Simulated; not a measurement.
# Atoms in BPO₄

BPO₄, trigonal, space group P3₁21 (No. 152); a = 4.493 Å and c = 9.985 Å. The picture shows the structure after relaxing cell and atoms with PBE with D3(BJ) dispersion.

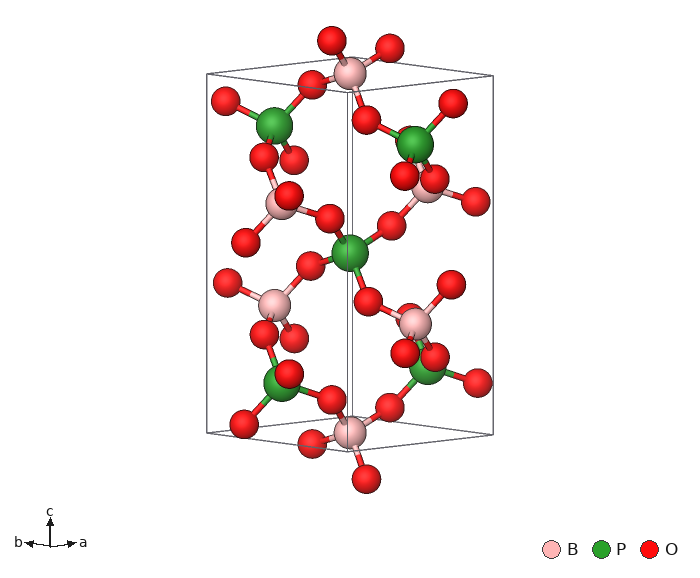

Thin lines mark the conventional cell. Atoms beyond the cell are drawn where they complete the neighbours of those inside.

Each B has four O neighbours, 1.47 Å away, at the corners of a tetrahedron. Around each P lie four O, at the corners of a tetrahedron, 1.54 Å away. No two BO₄ tetrahedra have an atom in common. No two PO₄ tetrahedra have an atom in common. Each O is bound to one B and one P. Taken together, the bonds run through the whole crystal in three dimensions.

The conventional cell holds 3 formula units in 174.6 Å³, which makes a density of 3.02 g/cm³.

The run (cell relaxation, PBE+D3(BJ), BPO4, 18 atoms, k-mesh 6×6×2, cutoff 420 eV) took 56 s on 4 threads of Arm Neoverse V1, shared host.
